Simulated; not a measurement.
## LaNiBN: geometry relaxation (part 1 of 3)

System: LaNiBN (8 atoms in the cell).
Method: DFT PBE, scalar-relativistic, plane waves, PAW, no spin polarisation.

The structure derives from an entry of the Crystallography Open Database. Figures and captions count atoms from 1; the log counts them from 0 in places.

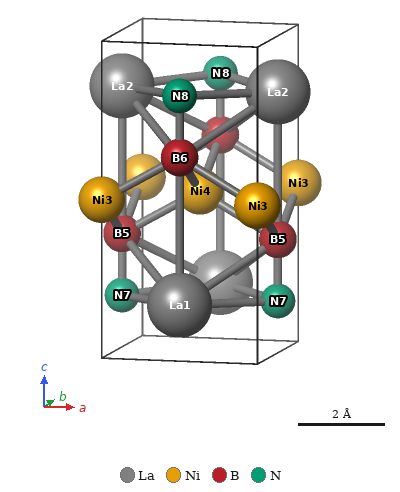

*The structure as given in the input (ball-and-stick view of the cell of the calculation, seen slightly off an axis; atoms are numbered from 1 in the order of the input). An atom can appear more than once, as a periodic image.*

Input:
```yaml
crystal:
  lattice:
    - [3.7510128092, 0.0, 0.0]
    - [0.0, 3.7510128092, 0.0]
    - [0.0, 0.0, 7.4594826]
  atoms:
    - { symbol: La, position: [0.5, 0.0, 0.1767045737] }
    - { symbol: La, position: [0.0, 0.5, 0.8232954263] }
    - { symbol: Ni, position: [0.0, 0.0, 0.5] }
    - { symbol: Ni, position: [0.5, 0.5, 0.5] }
    - { symbol: B, position: [0.0, 0.5, 0.3576831958] }
    - { symbol: B, position: [0.5, 0.0, 0.6423168042] }
    - { symbol: "N", position: [0.0, 0.5, 0.1633848095] }
    - { symbol: "N", position: [0.5, 0.0, 0.8366151905] }
basis:
  ecutwfc: 420
kpoints:
  mp_grid: { grid: [8, 8, 4] }
hamiltonian:
  xc: pbe
scf:
  occupations: { method: gaussian, width: 0.05 }
output:
  forces: true
  stress: true
  eigenvalues: true
relax:
  adjacent_minimum: "off"
  f_tol: 0.005
  max_steps: 80
  cell: { stress_tol: 0.05 }
```

Command:
```bash
dft run input.yaml --threads 8 --pin off --max-ram 14336MiB --backend cpu --events-out ev --progress --plain --runs-dir out
```

The program's output:
```
Engine: dft, aarch64-unknown-linux-gnu
Pseudopotentials: kind: paw
Pseudopotential: La, paw, valence charge 11, recommended cutoff 420 eV (normal), La.paw
Pseudopotential: Ni, paw, valence charge 18, recommended cutoff 420 eV (normal), Ni.paw
Pseudopotential: B, paw, valence charge 3, recommended cutoff 420 eV (normal), B.paw
Pseudopotential: N, paw, valence charge 5, recommended cutoff 420 eV (normal), N.paw
Functional definition: PBE
  parameter kappa = 0.804
  parameter beta = 0.06672455060314922
  exchange = pbe_x(kappa = kappa, mu = beta*pi^2/3)
  correlation = pbe_c(beta = beta)
Crystal: 8 atoms, lattice volume = 104.956 Å³
Basis set: ecut = 420 eV, 2057 PW (Γ), exchange–correlation on 54×54×100 points (8 copies of the dense FFT grid, shifted against one another)
Bands: 45, of which v1, the nominal top of the filled ones, is band 37 counted from 1 (36 counted from 0)
Symmetry: 16 space group operations
Space group: P4/nmm (ITA 129), of the structure as read, at distance tolerance 4.7e-5 Å
k-points: 45 of 256
Non-local potential: La, projectors of the file, l = 0: 3, l = 1: 2, l = 2: 2, l = 3: 3
Non-local potential: Ni, projectors of the file, l = 0: 3, l = 1: 2, l = 2: 3, l = 3: 1
Non-local potential: B, projectors of the file, l = 0: 2, l = 1: 2, l = 2: 1
Non-local potential: N, projectors of the file, l = 0: 2, l = 1: 2, l = 2: 1
PAW form: soft (Blöchl's): semilocal exchange-correlation on the pseudo side does not see the compensation charge
PAW one-centre angular grid: La, 590 points (default); XC on 64 Gauss nodes
PAW one-centre angular grid: Ni, 590 points (default); XC on 64 Gauss nodes
PAW one-centre angular grid: B, 110 points (default); XC on 64 Gauss nodes
PAW one-centre angular grid: N, 110 points (default); XC on 64 Gauss nodes
Initial density: superposition of atomic densities (neutral atoms: chi_scale 0, normalization atom), corrected by the library's trained network
Initial wavefunctions: pseudopotential atomic-orbital guess
Functional: x = pbe(κ = 0.804, μ = 0.2195149727645171), c = pbe(β = 0.06672455060314922)
SCF iter   1: F=—  HF=-25267.003287 eV  |F-HF|=—  |Δ(HF+E_count)|=         —  Δρ=9.26e-3  dr2=6.66e-2  ethr=1.77e-3  ⟨swp⟩=6.2  Hψ=8028  notcnv=0  defer=2
preconditioner: auto → Kerker (q_TF=auto, 2.574 Å⁻¹)  [metal: Δε(μ)=0.010 eV  Ē_g=8.884 eV  σ=0.050 eV  W_gap=0.12  n_scr=38 (ndim 8)  ℏωp=26.6 eV  f_vac=0.000  D(μ)=5.16/eV (n_scr^D=46)]
SCF iter   2: F=—  HF=-25266.999065 eV  |F-HF|=—  |Δ(HF+E_count)|=   4.22e-3  Δρ=2.98e-3  dr2=1.32e-2  ethr=8.99e-5  ⟨swp⟩=2.1  Hψ=4193  notcnv=0  defer=46
SCF iter   3: F=—  HF=-25266.998462 eV  |F-HF|=—  |Δ(HF+E_count)|=   6.03e-4  Δρ=1.45e-3  dr2=5.00e-3  ethr=1.79e-5  ⟨swp⟩=1.1  Hψ=1904  notcnv=0  defer=46
SCF iter   4: F=—  HF=-25266.998184 eV  |F-HF|=—  |Δ(HF+E_count)|=   2.79e-4  Δρ=6.80e-4  dr2=1.28e-3  ethr=6.76e-6  ⟨swp⟩=2.2  Hψ=2677  notcnv=0  defer=46
SCF iter   5: F=—  HF=-25266.998129 eV  |F-HF|=—  |Δ(HF+E_count)|=   5.43e-5  Δρ=4.87e-4  dr2=2.86e-4  ethr=1.72e-6  ⟨swp⟩=2.1  Hψ=2538  notcnv=0  defer=46
SCF iter   6: F=—  HF=-25266.998113 eV  |F-HF|=—  |Δ(HF+E_count)|=   1.63e-5  Δρ=5.39e-5  dr2=4.69e-6  ethr=3.86e-7  ⟨swp⟩=1.7  Hψ=2141  notcnv=0  defer=46
SCF iter   7: F=—  HF=-25266.998048 eV  |F-HF|=—  |Δ(HF+E_count)|=   6.46e-5  Δρ=1.75e-5  dr2=2.22e-7  ethr=6.34e-9  ⟨swp⟩=2.0  Hψ=3474  notcnv=0  defer=48
SCF iter   8: F=-25266.998048 eV  HF=-25266.998048 eV  |F-HF|=4.15e-8  |Δ(HF+E_count)|=   2.56e-8  Δρ=5.27e-6  dr2=4.72e-8  ethr=1.35e-10  ⟨swp⟩=12.6  Hψ=10408  notcnv=0
SCF 1 converged in 8 iterations: F = -25266.998048 eV  dr2 = 4.72e-8
  greatest PAW one-centre occupation: 1.000 electrons in one spin orbital (limit 2), on the Ni atom at site 3 (counted from 0), in its partial waves of l = 1
relax step   1: F+E_penalty+E_count = -25266.99804840 eV  Δ(F+E_penalty+E_count) = +0.000e0 eV  max|allowed force component| = 8.002e-2 eV/Å  Δτ_max = 0.0000 Å  P = -0.283 GPa  Ω = 104.956 Å³  (8 SCF iters, dr2 threshold 1.00e-7 eV, accepted)
Crystal: 8 atoms, lattice volume = 104.989 Å³
Initial density: handed on by an earlier stage of this run
Initial wavefunctions: those handed on with the density
iter 1 solved again at ethr=4.46e-5 eV; its pass at ethr=3.10e-3 eV (dr2=3.30e-2 eV) is discarded
SCF iter   1: F=—  HF=-25267.000679 eV  |F-HF|=—  |Δ(HF+E_count)|=         —  Δρ=3.29e-3  dr2=3.25e-2  ethr=4.46e-5  ⟨swp⟩=1.5  Hψ=9017  notcnv=0
preconditioner: auto → Kerker (q_TF=auto, 2.574 Å⁻¹)  [metal: Δε(μ)=0.040 eV  Ē_g=8.870 eV  σ=0.050 eV  W_gap=0.43  n_scr=38 (ndim 8)  ℏωp=26.6 eV  f_vac=0.000  D(μ)=4.53/eV (n_scr^D=38)]
SCF iter   2: F=—  HF=-25266.998823 eV  |F-HF|=—  |Δ(HF+E_count)|=   1.86e-3  Δρ=1.28e-3  dr2=1.20e-2  ethr=4.39e-5  ⟨swp⟩=1.0  Hψ=2025  notcnv=0
SCF iter   3: F=—  HF=-25266.997441 eV  |F-HF|=—  |Δ(HF+E_count)|=   1.38e-3  Δρ=9.92e-4  dr2=2.72e-3  ethr=1.62e-5  ⟨swp⟩=1.5  Hψ=2067  notcnv=0
SCF iter   4: F=—  HF=-25266.997186 eV  |F-HF|=—  |Δ(HF+E_count)|=   2.56e-4  Δρ=3.12e-4  dr2=9.13e-5  ethr=3.67e-6  ⟨swp⟩=1.6  Hψ=2130  notcnv=0
SCF iter   5: F=—  HF=-25266.997124 eV  |F-HF|=—  |Δ(HF+E_count)|=   6.18e-5  Δρ=1.35e-4  dr2=1.73e-5  ethr=1.23e-7  ⟨swp⟩=2.0  Hψ=2972  notcnv=0
SCF iter   6: F=—  HF=-25266.997122 eV  |F-HF|=—  |Δ(HF+E_count)|=   1.79e-6  Δρ=3.17e-5  dr2=1.22e-6  ethr=2.34e-8  ⟨swp⟩=2.0  Hψ=2968  notcnv=0
SCF iter   7: F=-25266.997122 eV  HF=-25266.997122 eV  |F-HF|=3.09e-8  |Δ(HF+E_count)|=   1.34e-7  Δρ=8.44e-6  dr2=9.03e-8  ethr=1.08e-9  ⟨swp⟩=8.5  Hψ=9437  notcnv=0
SCF 2 converged in 7 iterations: F = -25266.997122 eV  dr2 = 9.03e-8
relax step   2: F+E_penalty+E_count = -25266.99712225 eV  Δ(F+E_penalty+E_count) = +9.262e-4 eV  max|allowed force component| = 1.249e-1 eV/Å  Δτ_max = 0.0138 Å  P = -0.292 GPa  Ω = 104.989 Å³  energy of the carried Pulay correction = -4.420e-5 eV  (7 SCF iters, dr2 threshold 8.00e-7 eV, rejected (line search))
Crystal: 8 atoms, lattice volume = 104.851 Å³
iter 1 solved again at ethr=2.59e-5 eV; its pass at ethr=3.10e-3 eV (dr2=1.91e-2 eV) is discarded
SCF iter   1: F=—  HF=-25267.000730 eV  |F-HF|=—  |Δ(HF+E_count)|=         —  Δρ=2.52e-3  dr2=1.86e-2  ethr=2.59e-5  ⟨swp⟩=1.6  Hψ=8865  notcnv=0
preconditioner: auto → Kerker (q_TF=auto, 2.574 Å⁻¹)  [metal: Δε(μ)=0.001 eV  Ē_g=8.904 eV  σ=0.050 eV  W_gap=0.01  n_scr=38 (ndim 8)  ℏωp=26.6 eV  f_vac=0.000  D(μ)=5.39/eV (n_scr^D=54)]
SCF iter   2: F=—  HF=-25266.999739 eV  |F-HF|=—  |Δ(HF+E_count)|=   9.92e-4  Δρ=8.95e-4  dr2=6.29e-3  ethr=2.51e-5  ⟨swp⟩=1.0  Hψ=2025  notcnv=0
SCF iter   3: F=—  HF=-25266.999062 eV  |F-HF|=—  |Δ(HF+E_count)|=   6.77e-4  Δρ=7.37e-4  dr2=1.58e-3  ethr=8.49e-6  ⟨swp⟩=1.1  Hψ=2034  notcnv=0
SCF iter   4: F=—  HF=-25266.998908 eV  |F-HF|=—  |Δ(HF+E_count)|=   1.53e-4  Δρ=2.12e-4  dr2=4.88e-5  ethr=2.14e-6  ⟨swp⟩=1.5  Hψ=2109  notcnv=0
SCF iter   5: F=—  HF=-25266.998859 eV  |F-HF|=—  |Δ(HF+E_count)|=   4.91e-5  Δρ=8.19e-5  dr2=5.90e-6  ethr=6.60e-8  ⟨swp⟩=2.0  Hψ=3472  notcnv=0
SCF iter   6: F=—  HF=-25266.998858 eV  |F-HF|=—  |Δ(HF+E_count)|=   1.12e-6  Δρ=2.09e-5  dr2=4.83e-7  ethr=7.97e-9  ⟨swp⟩=2.0  Hψ=3271  notcnv=0
SCF iter   7: F=—  HF=-25266.998858 eV  |F-HF|=—  |Δ(HF+E_count)|=   9.72e-8  Δρ=6.47e-6  dr2=5.83e-8  ethr=6.53e-10  ⟨swp⟩=2.1  Hψ=3206  notcnv=0
SCF iter   8: F=—  HF=-25266.998858 eV  |F-HF|=—  |Δ(HF+E_count)|=   8.21e-9  Δρ=2.39e-6  dr2=6.29e-9  ethr=7.87e-11  ⟨swp⟩=2.6  Hψ=3416  notcnv=0
SCF iter   9: F=—  HF=-25266.998858 eV  |F-HF|=—  |Δ(HF+E_count)|=   1.08e-9  Δρ=4.96e-7  dr2=2.84e-10  ethr=8.50e-12  ⟨swp⟩=2.4  Hψ=3311  notcnv=0
SCF iter  10: F=-25266.998858 eV  HF=-25266.998858 eV  |F-HF|=7.28e-12  |Δ(HF+E_count)|=  8.00e-11  Δρ=1.91e-7  dr2=3.84e-11  ethr=1.00e-12  ⟨swp⟩=6.4  Hψ=8682  notcnv=0
SCF 3 converged in 10 iterations: F = -25266.998858 eV  dr2 = 3.84e-11
relax step   3: F+E_penalty+E_count = -25266.99885805 eV  Δ(F+E_penalty+E_count) = -8.096e-4 eV  max|allowed force component| = 2.930e-2 eV/Å  Δτ_max = 0.0038 Å  P = -0.114 GPa  Ω = 104.851 Å³  energy of the carried Pulay correction = +1.406e-4 eV  (10 SCF iters, accepted)
Crystal: 8 atoms, lattice volume = 104.764 Å³
iter 1 solved again at ethr=1.73e-6 eV; its pass at ethr=3.10e-3 eV (dr2=1.28e-3 eV) is discarded
SCF iter   1: F=—  HF=-25266.999770 eV  |F-HF|=—  |Δ(HF+E_count)|=         —  Δρ=1.18e-3  dr2=1.28e-3  ethr=1.73e-6  ⟨swp⟩=2.0  Hψ=10562  notcnv=0
preconditioner: auto → Kerker (q_TF=auto, 2.575 Å⁻¹)  [metal: Δε(μ)=0.021 eV  Ē_g=8.898 eV  σ=0.050 eV  W_gap=0.23  n_scr=38 (ndim 8)  ℏωp=26.7 eV  f_vac=0.000  D(μ)=4.67/eV (n_scr^D=38)]
SCF iter   2: F=—  HF=-25266.999690 eV  |F-HF|=—  |Δ(HF+E_count)|=   7.97e-5  Δρ=4.13e-4  dr2=1.80e-4  ethr=1.73e-6  ⟨swp⟩=1.0  Hψ=2025  notcnv=0
SCF iter   3: F=—  HF=-25266.999627 eV  |F-HF|=—  |Δ(HF+E_count)|=   6.35e-5  Δρ=2.02e-4  dr2=6.14e-5  ethr=2.43e-7  ⟨swp⟩=2.2  Hψ=2741  notcnv=0
SCF iter   4: F=—  HF=-25266.999621 eV  |F-HF|=—  |Δ(HF+E_count)|=   5.79e-6  Δρ=4.83e-5  dr2=2.65e-6  ethr=8.30e-8  ⟨swp⟩=1.6  Hψ=2373  notcnv=0
iter 5 did not close the SCF: its close was put off for the readings that it lacked (scf_convergence_deferred on its scf_iter line)
SCF iter   5: F=-25266.999620 eV  HF=-25266.999620 eV  |F-HF|=1.43e-7  |Δ(HF+E_count)|=   6.07e-7  Δρ=1.68e-5  dr2=2.55e-7  ethr=3.59e-9  ⟨swp⟩=2.0  Hψ=3397  notcnv=0
SCF iter   6: F=-25266.999620 eV  HF=-25266.999620 eV  |F-HF|=3.00e-9  |Δ(HF+E_count)|=   2.71e-8  Δρ=4.91e-6  dr2=3.02e-8  ethr=3.44e-10  ⟨swp⟩=4.8  Hψ=9248  notcnv=0
SCF 4 converged in 6 iterations: F = -25266.999620 eV  dr2 = 3.02e-8
relax step   4: F+E_penalty+E_count = -25266.99962030 eV  Δ(F+E_penalty+E_count) = -7.622e-4 eV  max|allowed force component| = 3.735e-2 eV/Å  Δτ_max = 0.0052 Å  P = +0.024 GPa  Ω = 104.764 Å³  energy of the carried Pulay correction = +2.579e-4 eV  (6 SCF iters, dr2 threshold 3.04e-7 eV, accepted)
Crystal: 8 atoms, lattice volume = 104.431 Å³
Basis set: ecut = 420 eV, 2041 PW (Γ), exchange–correlation on 54×54×100 points (8 copies of the dense FFT grid, shifted against one another)
iter 1 solved again at ethr=9.42e-5 eV; its pass at ethr=3.10e-3 eV (dr2=6.97e-2 eV) is discarded
SCF iter   1: F=—  HF=-25267.000987 eV  |F-HF|=—  |Δ(HF+E_count)|=         —  Δρ=7.37e-3  dr2=7.04e-2  ethr=9.42e-5  ⟨swp⟩=1.4  Hψ=11099  notcnv=0
preconditioner: auto → Kerker (q_TF=auto, 2.576 Å⁻¹)  [metal: Δε(μ)=0.015 eV  Ē_g=8.942 eV  σ=0.050 eV  W_gap=0.16  n_scr=38 (ndim 8)  ℏωp=26.7 eV  f_vac=0.000  D(μ)=3.05/eV (n_scr^D=16)]
SCF iter   2: F=—  HF=-25266.997065 eV  |F-HF|=—  |Δ(HF+E_count)|=   3.92e-3  Δρ=2.40e-3  dr2=1.34e-2  ethr=9.42e-5  ⟨swp⟩=2.0  Hψ=2177  notcnv=0
SCF iter   3: F=—  HF=-25266.995656 eV  |F-HF|=—  |Δ(HF+E_count)|=   1.41e-3  Δρ=1.34e-3  dr2=4.88e-3  ethr=1.80e-5  ⟨swp⟩=1.7  Hψ=2396  notcnv=0
SCF iter   4: F=—  HF=-25266.995233 eV  |F-HF|=—  |Δ(HF+E_count)|=   4.23e-4  Δρ=4.87e-4  dr2=3.30e-4  ethr=6.60e-6  ⟨swp⟩=1.8  Hψ=2804  notcnv=0
SCF iter   5: F=—  HF=-25266.995173 eV  |F-HF|=—  |Δ(HF+E_count)|=   6.00e-5  Δρ=2.73e-4  dr2=7.42e-5  ethr=4.46e-7  ⟨swp⟩=2.0  Hψ=3161  notcnv=0
SCF iter   6: F=—  HF=-25266.995165 eV  |F-HF|=—  |Δ(HF+E_count)|=   7.86e-6  Δρ=8.08e-5  dr2=8.76e-6  ethr=1.00e-7  ⟨swp⟩=2.4  Hψ=2997  notcnv=0
SCF iter   7: F=—  HF=-25266.995165 eV  |F-HF|=—  |Δ(HF+E_count)|=   5.86e-8  Δρ=1.60e-5  dr2=3.80e-7  ethr=1.18e-8  ⟨swp⟩=2.4  Hψ=3257  notcnv=0
SCF iter   8: F=-25266.995165 eV  HF=-25266.995165 eV  |F-HF|=2.24e-8  |Δ(HF+E_count)|=   5.81e-9  Δρ=6.68e-6  dr2=5.40e-8  ethr=1.18e-10  ⟨swp⟩=8.5  Hψ=10415  notcnv=0
SCF 5 converged in 8 iterations: F = -25266.995165 eV  dr2 = 5.40e-8
relax step   5: F+E_penalty+E_count = -25266.99516494 eV  Δ(F+E_penalty+E_count) = +4.455e-3 eV  max|allowed force component| = 2.232e-1 eV/Å  Δτ_max = 0.0312 Å  P = +0.764 GPa  Ω = 104.431 Å³  energy of the carried Pulay correction = +7.061e-4 eV  (8 SCF iters, dr2 threshold 8.72e-8 eV, rejected (line search))
Crystal: 8 atoms, lattice volume = 104.735 Å³
iter 1 solved again at ethr=5.45e-5 eV; its pass at ethr=3.10e-3 eV (dr2=4.03e-2 eV) is discarded
```

The PBE cell relaxation behind this (8 atoms in its input) needed 27 s on 8 threads of Arm Neoverse V1, with a peak memory of 0.72 GiB. The host was shared, so the time is rough. The program was a development build.
